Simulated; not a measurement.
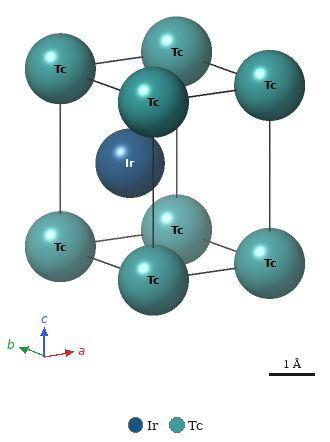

*The structure (spheres-only view of the cell of the calculation, seen at an oblique angle). An atom can appear more than once, as a periodic image.*

## Single-point calculation, with input and output: TcIr

TcIr (P-6m2, 2 atoms in the cell), computed with DFT, PBEsol, plane waves, PAW, no spin polarisation.

The structure derives from a Materials Project entry.

### What the program printed
```
Engine: dft, aarch64-unknown-linux-gnu
Pseudopotentials: kind: paw
Pseudopotential: Ir, paw, valence charge 17, recommended cutoff 420 eV (normal), Ir.paw
Pseudopotential: Tc, paw, valence charge 15, recommended cutoff 500 eV (normal), Tc.paw
Functional definition: PBEsol
  exchange = pbesol_x
  correlation = pbesol_c
Crystal: 2 atoms, lattice volume = 28.316 Å³
Basis set: ecut = 600 eV, 965 PW (Γ)
Bands: 20, of which v1, the nominal top of the filled ones, is band 16 counted from 1 (15 counted from 0)
Symmetry: 12 space group operations
Space group: P-6m2 (ITA 187), of the structure as read, at distance tolerance 3.0e-5 Å
k-points: 120 of 1568 (time reversal used)
Non-local potential: Ir, projectors of the file, l = 0: 3, l = 1: 2, l = 2: 2, l = 3: 1
Non-local potential: Tc, projectors of the file, l = 0: 3, l = 1: 3, l = 2: 2, l = 3: 2
PAW form: soft (Blöchl's): semilocal exchange-correlation on the pseudo side does not see the compensation charge
PAW frozen core: Ir, regenerated for the run's functional, and the local potential with it (the file was generated under x = pbe(κ = 0.804, μ = 0.2195149727645171), c = pbe(β = 0.06672455060314922))
PAW frozen core: Tc, regenerated for the run's functional, and the local potential with it (the file was generated under x = pbe(κ = 0.804, μ = 0.2195149727645171), c = pbe(β = 0.06672455060314922))
PAW one-centre angular grid: Ir, 590 points (default); XC on 64 Gauss nodes
PAW one-centre angular grid: Tc, 590 points (default); XC on 64 Gauss nodes
Initial density: superposition of atomic densities (chi_scale 0.1, normalization cell, long waves kept (reshape's long-wave potential 0.00 eV rms))
Initial wavefunctions: pseudopotential atomic-orbital guess
Functional: x = pbesol(κ = 0.804, μ = 0.12345679012345678), c = pbesol(β = 0.046)
SCF iter   1: F=—  HF=-17139.741240 eV  |F-HF|=—  |Δ(HF+E_count)|=         —  Δρ=1.78e-1  dr2=2.42e1  ethr=3.10e-3  ⟨swp⟩=4.2  Hψ=9520  notcnv=0
preconditioner: auto → none  [metal: Δε(μ)=0.036 eV  Ē_g=6.403 eV  σ=0.050 eV  W_gap=0.38  n_scr=8 (ndim 8)  ℏωp=27.9 eV  f_vac=0.000  D(μ)=1.24/eV (n_scr^D=8)  sad-step TF]
SCF iter   2: F=—  HF=-17138.968645 eV  |F-HF|=—  |Δ(HF+E_count)|=   7.73e-1  Δρ=1.55e-1  dr2=1.89e1  ethr=3.10e-3  ⟨swp⟩=2.0  Hψ=3792  notcnv=0  defer=26
SCF iter   3: F=—  HF=-17137.202143 eV  |F-HF|=—  |Δ(HF+E_count)|=    1.77e0  Δρ=2.83e-2  dr2=1.21e-1  ethr=3.10e-3  ⟨swp⟩=2.8  Hψ=4010  notcnv=0  defer=26
SCF iter   4: F=—  HF=-17137.174224 eV  |F-HF|=—  |Δ(HF+E_count)|=   2.79e-2  Δρ=7.13e-3  dr2=5.77e-3  ethr=3.79e-4  ⟨swp⟩=2.3  Hψ=5154  notcnv=0  defer=33
SCF iter   5: F=—  HF=-17137.174816 eV  |F-HF|=—  |Δ(HF+E_count)|=   5.92e-4  Δρ=1.96e-3  dr2=1.37e-3  ethr=1.80e-5  ⟨swp⟩=2.4  Hψ=3829  notcnv=0  defer=33
SCF iter   6: F=—  HF=-17137.174695 eV  |F-HF|=—  |Δ(HF+E_count)|=   1.21e-4  Δρ=4.63e-4  dr2=1.47e-4  ethr=4.29e-6  ⟨swp⟩=1.7  Hψ=2795  notcnv=0  defer=33
SCF iter   7: F=—  HF=-17137.174679 eV  |F-HF|=—  |Δ(HF+E_count)|=   1.61e-5  Δρ=7.43e-5  dr2=3.12e-6  ethr=4.58e-7  ⟨swp⟩=1.1  Hψ=2374  notcnv=0  defer=33
SCF iter   8: F=—  HF=-17137.174703 eV  |F-HF|=—  |Δ(HF+E_count)|=   2.41e-5  Δρ=6.43e-6  dr2=6.41e-9  ethr=3.13e-10  ⟨swp⟩=3.9  Hψ=9953  notcnv=0
SCF iter   9: F=-17137.174703 eV  HF=-17137.174703 eV  |F-HF|=4.84e-10  |Δ(HF+E_count)|=  7.49e-10  Δρ=1.63e-6  dr2=5.87e-10  ethr=2.00e-11  ⟨swp⟩=1.9  Hψ=7646  notcnv=0
SCF 1 converged in 9 iterations: F = -17137.174703 eV  dr2 = 5.87e-10
  greatest PAW one-centre occupation: 1.000 electrons in one spin orbital (limit 2), on the Ir atom at site 0 (counted from 0), in its partial waves of l = 0
SCF converged after 9 iterations
Free energy (F): -17137.174703 eV
Harris-Foulkes:  -17137.174703 eV  (|F-HF|=4.84e-10)
Internal energy: -17137.173277 eV  (E = F + TS)
E sigma→0 (E₀):  -17137.173990 eV
Entropy (-TS):   -0.001427 eV (-0.713 meV/atom)
Fermi energy:    24.175522 eV
--- Per-component energies (eV) ---
  E_band       = -136.685484
  E_kinetic    = 1245.056077
  E_local      = -2257.852399  (includes V_loc(G=0)·N_el)
  E_nonlocal   = 363.948800
  E_hartree    = 731.072973
  E_xc         = -504.418963
  E_vxc        = -593.785092  (∫ρ·V_xc dr)
  E_paw        = -12308.126999  (= ΣΔE_a)
  E_vpaw       = -356.198492  (= ΣTr[D̂ρ^β])
  E_aug_tail   = -0.000013  (compensation charges beyond the density's cutoff)
  E_ewald      = -4407.344883
  E_core_change = 0.492129  (= ΣΔE_core)
  E_smearing   = -0.001427  (= −TS)
  E_closure    = 0.000000  (closes the sum)
  Σ components = -17137.174703   (vs F -17137.174703, Δ=0.00e0)
--- Forces (eV/Å), atoms counted from 1 ---
  atom   1  Ir     0.00000000    -0.00000000     0.00000000
  atom   2  Tc     0.00000000     0.00000000     0.00000000
  max |Σ_I F_I| component: 6.48e-17 eV/Å
--- Stress (GPa, compression-positive) ---
       -5.570274       0.000000       0.000000
        0.000000      -5.570274       0.000000
        0.000000       0.000000      -6.809585
  P = ⅓ Tr σ = -5.9834 GPa (-59.834 kbar)
```

This output came from the following input.

### Input file
```yaml
crystal:
  lattice:
    - [2.739907014678, 2.886750360938e-11, 0.0]
    - [-1.369953507364, 2.372829078704, 0.0]
    - [0.0, 0.0, 4.3554619565]
  atoms:
    - { symbol: Ir, position: [0.3333333333333, 0.6666666666667, 0.5] }
    - { symbol: Tc, position: [0.0, -2.775557561563e-17, 0.0] }
basis:
  ecutwfc: 600
  ecutrho_ratio: 5
  xc_grid: 1
kpoints:
  mp_grid: { grid: [14, 14, 8] }
hamiltonian:
  xc: pbesol
scf:
  occupations: { method: gaussian, width: 0.05 }
output:
  forces: true
  stress: true
```

Launched with:
```bash
dft run input.yaml --threads 4 --pin off --max-ram 9216MiB --backend cpu --events-out ev --progress --plain --runs-dir out
```

### Summary

```tsv
quantity	value
outcome	converged
space group (tolerance 0.01 Å)	P-6m2 (187)
electrons treated	32
free energy	−17137.1747 eV
Fermi energy	24.176 eV
pressure	−5.98 GPa
largest force (length of the vector)	under 0.001 eV/Å
hardware	4 threads of Arm Neoverse V1, 24 GiB of memory available, shared host
wall time	3.7 s (CPU time 14 s)
peak memory	0.43 GiB
```

Settings chosen away from the usual ones: basis.xc_grid = 1. Spin–orbit coupling is left out, which matters for Ir. The cell is under a tension of 6.0 GPa at this level, so it is not at its equilibrium volume.
